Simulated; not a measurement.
# Relaxation around an F interstitial in BaF₂

An F interstitial in BaF₂, a crystal with space group Fm3̄m: charge state −1, in a supercell of 25 atoms. The atoms were relaxed with PBE.

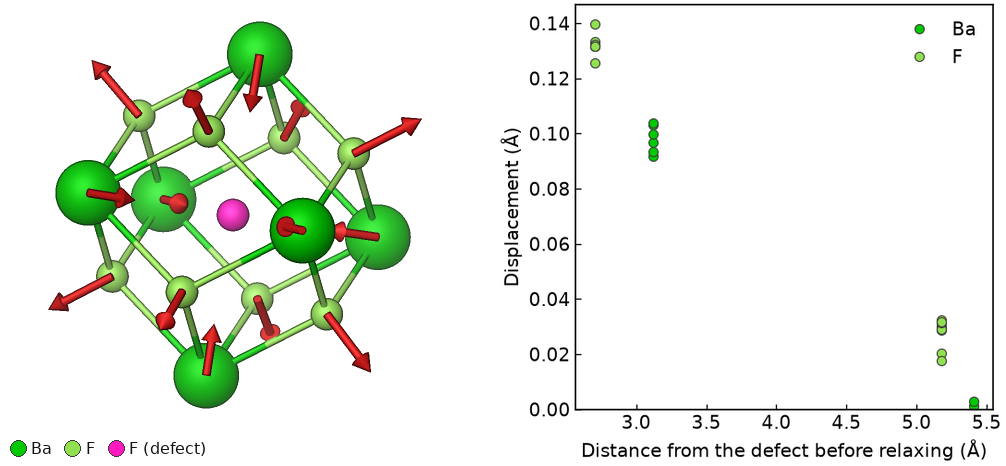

Left: the surroundings of the defect before relaxing, with arrows 11 times as long as the displacements. Right: how far each other atom moves.

The nearest neighbours of the F atom are eight F. Their distance from it grows from 2.70 to 2.84 Å on average. The largest displacement of another atom is 0.14 Å; beyond 4.4 Å, half the shortest distance between a defect and its periodic image, no atom moves by more than 0.04 Å.

Run time: 53 s on 2 threads of Arm Neoverse N1, shared host (relaxation of atoms, PBE, Ba8F17, 25 atoms, charge -1, k-mesh 1×1×1, cutoff 420 eV).
